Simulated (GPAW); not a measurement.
# Core-hole calculation of the S K edge in Ni3S2 (R3m)

What does one-electron theory with a core hole give for the S K edge of Ni3S2 (R3m)?

Method: X-ray absorption from dipole matrix elements to empty bands, plane-wave PAW LDA, in GPAW 26.7.0.

## (1) The starting structure

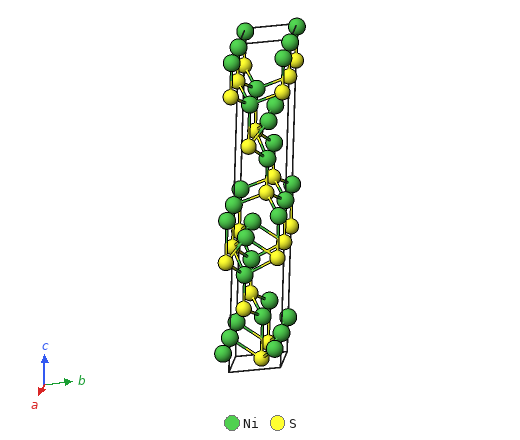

The cell as given, slightly off an axis (nickel green, sulfur yellow). 2×1×1 cells are drawn. This picture shows the conventional cell, with its axes. Bonds to atoms that aren't drawn are left out. Some periodic images of atoms are drawn too.

Coordinates:

```
Ni S
1.0
     1.69720    0.97988    6.90712
    -1.69720    0.97988    6.90712
     0.00000   -1.95976    6.90712
Ni S
3 2
Cartesian
  0.0000 0.0000 10.1531
  0.0000 0.0000 0.1913
  0.0000 0.0000 18.5438
  0.0000 0.0000 2.3380
  0.0000 0.0000 12.8066
```

## (2) Ground state of the crystal

A plain self-consistent run shows whether there is a gap and which moments survive; both decide the set-up of the core-hole run.

Contents of scf.py:

```python
import numpy as np
from ase import Atoms
from ase.parallel import parprint, paropen
from gpaw import GPAW, PW, FermiDirac, Mixer, MixerDif, setup_paths
from gpaw.test import gen
setup_paths.insert(0, '.')
gen('S', name='nch1s', xcname='LDA', corehole=(1, 0, 0), write_xml=True)
from gpaw.mpi import world
world.barrier()

atoms = Atoms('Ni3S2',
    cell=[[1.69719969, 0.9798787, 6.90711611],
     [-1.69719969, 0.9798787, 6.90711611],
     [0, -1.95975739, 6.90711611]],
    scaled_positions=[[0.489982, 0.489982, 0.489982],
     [0.009231, 0.009231, 0.009231],
     [0.894915, 0.894915, 0.894915],
     [0.112832, 0.112832, 0.112832],
     [0.618041, 0.618041, 0.618041]],
    magmoms=[2.0, 2.0, 2.0, 0.0, 0.0],
    pbc=True)
atoms.calc = calc = GPAW(legacy_gpaw=True, mode=PW(430, force_complex_dtype=True), xc='LDA', setups={3: 'nch1s'},
    kpts={'size': (8, 8, 8), 'gamma': True}, occupations=FermiDirac(0.05),
    charge=0, mixer=MixerDif(0.05, 8, 50), maxiter=150,
    convergence={'density': 0.0001, 'eigenstates': 1e-6}, txt='scf.txt')
energy = atoms.get_potential_energy() + calc.get_reference_energy()
ef = calc.get_fermi_level()
out = dict(energy=energy, fermi=ef, forces=atoms.get_forces().tolist(), magmoms=atoms.get_magnetic_moments().tolist())
parprint(f'all-electron energy {energy:.4f} eV, Fermi level {ef:.4f} eV')
ev = np.array([[calc.get_eigenvalues(k, s) for k in range(len(calc.get_ibz_k_points()))] for s in range(calc.get_number_of_spins())])
out['homo'], out['lumo'], out['counts'] = ev[ev < ef].max(), ev[ev > ef].min(), sorted(set((ev < ef).sum((0, 2)).tolist()))
out['filled'] = (ev[:, 0] < ef).sum(1).tolist()
import json
with paropen('out.json', 'w') as f:
    json.dump(out, f)
```

The run is started by

```console
$ OMP_NUM_THREADS=1 mpirun -n 4 gpaw python scf.py
```

Numbers of over 12 decimals in the logs are rounded to 6 here.

Output:

```text
Input parameters:
  convergence: {density: 0.0001,
                eigenstates: 1e-06}
  kpts: {gamma: True,
         size: (8, 8, 8)}
  maxiter: 150
  mixer: {backend: pulay,
          beta: 0.05,
          method: difference,
          nmaxold: 8,
          weight: 50}
  mode: {ecut: 430.0,
         force_complex_dtype: True,
         name: pw}
  occupations: {fixmagmom: False,
                name: fermi-dirac,
                width: 0.05}
  setups: {3: nch1s}

Initialize ...

[... PAW data sets ...]

Reference energy: -145550.955496  # eV

Spin-polarized calculation.
Initial magnetic moment: 6.000000

[... convergence settings ...]
Symmetries present (total): 2
  [... symmetry matrices ...]

512 k-points: 8 x 8 x 8 Monkhorst-Pack grid + [1/16,1/16,1/16]
150 k-points in the irreducible part of the Brillouin zone
       k-points in crystal coordinates                weights
   0:     0.00000000    0.00000000    0.00000000          1/512
   1:     0.00000000    0.00000000    0.12500000          2/512
   2:     0.00000000    0.00000000    0.25000000          2/512
   3:     0.00000000    0.00000000    0.37500000          2/512
   4:     0.00000000    0.00000000    0.50000000          1/512
   5:     0.12500000   -0.12500000    0.00000000          2/512
   6:     0.12500000   -0.12500000    0.12500000          4/512
   7:     0.12500000   -0.12500000    0.25000000          4/512
   8:     0.12500000   -0.12500000    0.37500000          4/512
   9:     0.12500000   -0.12500000    0.50000000          2/512
          ...
 149:     0.50000000    0.50000000    0.50000000          1/512

Wave functions: Plane wave expansion
  Cutoff energy: 430.000 eV
  Number of coefficients (min, max): 1371, 1412
  Pulay-stress correction: 0.000000 eV/Ang^3 (de/decut=0.000000)
  Using FFTW library
  Wavefunction extrapolation:
    Improved wavefunction reuse through dual PAW basis

Occupation numbers: Fermi-Dirac:
  width: 0.0500  # eV

Eigensolver
   Davidson(niter=2)

Densities:
  Coarse grid: 35*35*35 grid
  Fine grid: 70*70*70 grid
  Total Charge: 0.000000

Density mixing:
  Method: difference
  Backend: pulay
  Linear mixing parameter: 0.05
  old densities: 8
  Width of damping distribution: 1.1
  Damping of long wavelength oscillations: 50

[... Hamiltonian set-up ...]
Number of atoms: 5
Number of atomic orbitals: 44
Number of bands in calculation: 44
Number of valence electrons: 60
Bands to converge: occupied

... initialized

Initializing position-dependent things.

Density initialized from atomic densities
Creating initial wave functions:
  44 bands from LCAO basis set

       Ni

       S

       Ni

       S

       Ni

Atomic positions and initial magnetic moments

Positions:
   0 Ni     0.000000    0.000000   10.153088    ( 0.0000,  0.0000,  2.0000)
   1 Ni     0.000000    0.000000    0.191279    ( 0.0000,  0.0000,  2.0000)
   2 Ni     0.000000    0.000000   18.543845    ( 0.0000,  0.0000,  2.0000)
   3 S      0.000000    0.000000    2.338031    ( 0.0000,  0.0000,  0.0000)
   4 S      0.000000    0.000000   12.806643    ( 0.0000,  0.0000,  0.0000)

Unit cell:
           periodic     x           y           z      points  spacing
  1. axis:    yes    1.697200    0.979879    6.907116    35     0.0832
  2. axis:    yes   -1.697200    0.979879    6.907116    35     0.0832
  3. axis:    yes    0.000000   -1.959757    6.907116    35     0.0832

  Lengths:   7.179756   7.179756   7.179756
  Angles:   27.346769  27.346769  27.346769

Effective grid spacing dv^(1/3) = 0.1171

iter:   1   -35.538936                   +6.0030
iter:   2   -36.248507   -0.47  -1.41    +3.0904
iter:   3   -35.971099   -1.00  -1.47    +0.8201
iter:   4   -35.906418   -2.30  -1.68    +0.5291
iter:   5   -35.882777   -3.03  -1.72    +0.1544
iter:   6   -35.907624c  -2.31  -1.86    +0.1021
iter:   7   -35.879326c  -3.94  -2.17    +0.0375
iter:   8   -35.861760   -3.53  -2.24    +0.0369
iter:   9   -35.853554c  -3.90  -2.40    +0.0261
iter:  10   -35.846944c  -3.88  -2.60    +0.0034
iter:  11   -35.846933c  -4.95  -2.98    +0.0040
iter:  12   -35.846315c  -4.90  -3.05    +0.0031
iter:  13   -35.846147c  -5.18  -3.30    +0.0022
iter:  14   -35.846140c  -6.35c -3.71    -0.0001
iter:  15   -35.846145c  -5.98  -3.74    +0.0000
iter:  16   -35.846129c  -6.73c -4.16c   +0.0001

Converged after 16 iterations.

Dipole moment: (-0.000000, -0.000007, -15.873269) |e|*Ang

Total magnetic moment: (0.000000, 0.000000, 0.000075)
Local magnetic moments:
   0 Ni ( 0.000000,  0.000000, -0.000025)
   1 Ni ( 0.000000,  0.000000,  0.000079)
   2 Ni ( 0.000000,  0.000000,  0.000013)
   3 S  ( 0.000000,  0.000000,  0.000000)
   4 S  ( 0.000000,  0.000000,  0.000008)

Energy contributions relative to reference atoms: (reference = -145550.955496)

Kinetic:        +27.416845
Potential:      -19.050874
External:        +0.000000
XC:             -44.424120
Entropy (-ST):   -0.028320
Local:           +0.226179
SIC:             +0.000000
--------------------------
Free energy:    -35.860289
Extrapolated:   -35.846129

Spin contamination: 0.000034 electrons
Showing only first 2 kpts
                      Up                     Down
 Kpt  Band  Eigenvalues  Occupancy  Eigenvalues  Occupancy
  0    28      8.34689    0.00000      8.34692    0.00000
  0    29      8.36943    0.00000      8.36943    0.00000
  0    30      8.36944    0.00000      8.36945    0.00000
  0    31      9.07582    0.00000      9.07584    0.00000

  1    28      7.98117    0.00008      7.98118    0.00008
  1    29      8.16812    0.00000      8.16813    0.00000
  1    30      8.39020    0.00000      8.39022    0.00000
  1    31      8.78661    0.00000      8.78663    0.00000

Fermi level: 7.50846

No gap
No difference between direct/indirect transitions

Forces in eV/Ang:
  0 Ni    0.00000   -0.00001    0.10302
  1 Ni    0.00000   -0.00009   -0.21045
  2 Ni    0.00000   -0.00019    0.20760
  3 S     0.00000    0.00023   -0.00882
  4 S     0.00000    0.00005   -0.07157
Scalar-relativistic atomic LDA calculation for S (Sulfur, Z=16)
Core hole in 1s state (1s occupation: 2.0)
450 radial gridpoints.
|------------------------------------------------|
|------------------------------------------------|
[... the atom generator's iteration count ...]

Energy contributions:
-------------------------
Kinetic:     +398.923399
XC:           -24.210329
Potential:   -772.509196
-------------------------
Total:       -397.796126

state      eigenvalue         ekin         rmax
-----------------------------------------------
1s^2.0 :   -88.078630   121.519046        0.063
2s^2.0 :    -7.745453    18.438857        0.389
2p^6.0 :    -5.751715    17.606302        0.325
3s^2.0 :    -0.634959     2.788351        1.406
3p^4.0 :    -0.261139     1.948270        1.598
-----------------------------------------------
(units: Bohr and Hartree)

Generating PAW setup
Kinetic energy of the core from tauc = 386.637961197899
Cutoffs:
rc(s)=1.840
rc(p)=1.850
rc(d)=1.700
rc(vbar)=1.720
rc(comp)=1.430
rc(nct)=1.850

Kinetic energy of the core states: 385.553617
Charge: 0.0
Core electrons: 10.0
Valence electrons: 6.0
Pseudo-core charge: 0.059824
Shape function alpha=4.890
Pseudo-electron charge 6.430847
state    eigenvalue         norm
--------------------------------
3s(2) :    -0.634959     1.191395
*s    :     0.365041
3p(4) :    -0.261139     0.997058
*p    :     0.738861
*d    :     0.000000
--------------------------------

Diagonalizing with gridspacing h=0.050

state   all-electron     PAW
-------------------------------
3s:      -0.634959    -0.635587
3p:      -0.261139    -0.261554
*d:                    0.043150
*f:                    0.074695
-------------------------------
all-electron energy -145586.8016 eV, Fermi level 7.5085 eV
```

The job ended after 4.4 min (4 MPI ranks of Intel Xeon Platinum 8375C at 2.90GHz (Ice Lake), shared host; peak memory 0.61 GiB).

The mesh shows no gap, so the system is treated as a metal and the core electron is put at the Fermi level (neutral cell).

## (3) Supercell without a hole, the energy reference

The photon energy needs a difference of total energies, so the cell and mesh of the coming hole run are first run without a hole.

Contents of scf.py:

```python
import numpy as np
from ase import Atoms
from ase.parallel import parprint, paropen
from gpaw import GPAW, PW, FermiDirac, Mixer, MixerDif, setup_paths
from gpaw.test import gen
setup_paths.insert(0, '.')
gen('S', name='nch1s', xcname='LDA', corehole=(1, 0, 0), write_xml=True)
from gpaw.mpi import world
world.barrier()

atoms = Atoms('Ni9S6',
    cell=[[-5.09159906, -2.93963609, 0],
     [5.09159906, -2.93963609, 0],
     [1.69719969, 0.9798787, 6.90711611]],
    scaled_positions=[[0.489982, 0, 0.469946],
     [0.15664867, 0.33333333, 0.469946],
     [0.82331533, 0.66666667, 0.469946],
     [0.009231, 0, 0.027693],
     [0.67589767, 0.33333333, 0.027693],
     [0.34256433, 0.66666667, 0.027693],
     [0.894915, 0, 0.684745],
     [0.56158167, 0.33333333, 0.684745],
     [0.22824833, 0.66666667, 0.684745],
     [0.112832, 0, 0.338496],
     [0.77949867, 0.33333333, 0.338496],
     [0.44616533, 0.66666667, 0.338496],
     [0.618041, 0, 0.854123],
     [0.28470767, 0.33333333, 0.854123],
     [0.95137433, 0.66666667, 0.854123]],
    magmoms=[2.0, 2.0, 2.0, 2.0, 2.0, 2.0, 2.0, 2.0, 2.0, 0.0, 0.0, 0.0, 0.0, 0.0, 0.0],
    pbc=True)
atoms.calc = calc = GPAW(legacy_gpaw=True, mode=PW(430, force_complex_dtype=True), xc='LDA', setups={9: 'nch1s'},
    kpts={'size': (3, 3, 3), 'gamma': True}, occupations=FermiDirac(0.1),
    charge=0, mixer=MixerDif(0.05, 8, 50), maxiter=150,
    convergence={'density': 0.0001, 'eigenstates': 1e-6}, txt='scf.txt')
energy = atoms.get_potential_energy() + calc.get_reference_energy()
ef = calc.get_fermi_level()
out = dict(energy=energy, fermi=ef, forces=atoms.get_forces().tolist(), magmoms=atoms.get_magnetic_moments().tolist())
parprint(f'all-electron energy {energy:.4f} eV, Fermi level {ef:.4f} eV')
ev = np.array([[calc.get_eigenvalues(k, s) for k in range(len(calc.get_ibz_k_points()))] for s in range(calc.get_number_of_spins())])
out['homo'], out['lumo'], out['counts'] = ev[ev < ef].max(), ev[ev > ef].min(), sorted(set((ev < ef).sum((0, 2)).tolist()))
out['filled'] = (ev[:, 0] < ef).sum(1).tolist()
import json
with paropen('out.json', 'w') as f:
    json.dump(out, f)
```

Output:

```text
Input parameters:
  convergence: {density: 0.0001,
                eigenstates: 1e-06}
  kpts: {gamma: True,
         size: (3, 3, 3)}
  maxiter: 150
  mixer: {backend: pulay,
          beta: 0.05,
          method: difference,
          nmaxold: 8,
          weight: 50}
  mode: {ecut: 430.0,
         force_complex_dtype: True,
         name: pw}
  occupations: {fixmagmom: False,
                name: fermi-dirac,
[...]
3s(2) :    -0.634959     1.191395
*s    :     0.365041
3p(4) :    -0.261139     0.997058
*p    :     0.738861
*d    :     0.000000
--------------------------------

Diagonalizing with gridspacing h=0.050

state   all-electron     PAW
-------------------------------
3s:      -0.634959    -0.635587
3p:      -0.261139    -0.261554
*d:                    0.043150
*f:                    0.074695
-------------------------------
all-electron energy -436760.3711 eV, Fermi level 7.5287 eV
[key lines of the parts left out:]
Converged after 16 iterations.
Dipole moment: (-7.682048, -4.435248, -7.634871) |e|*Ang
Free energy:   -107.709196
Fermi level: 7.52869
```

Wall time 1.8 min (4 MPI ranks); peak memory 0.55 GiB.

Reference energy: -436760.371 eV with the cores included.

(Continued in part 2 of 2.)

[Banner, clock and machine lines of the logs are left out without a mark of their own.]

[Logs are printed without paths, hosts, clocks, repeated set-up lines and the standing remarks that a program may print on its own settings, such as how far it seeks lower states.]

[Hosts, paths, dates, database ids (printed as entryN), source tags and the programs' standing remarks are cut or masked in the printed files.]

[Lists of maxima count a maximum above −3 eV only where it reaches 4 % of the highest in the window and stands out from its surroundings by 2 % of it (1.5 % where it reaches 55 %); shoulders and weaker maxima are passed over, and of the rest the first, up to two pre-edge ones and the few strongest are named.]
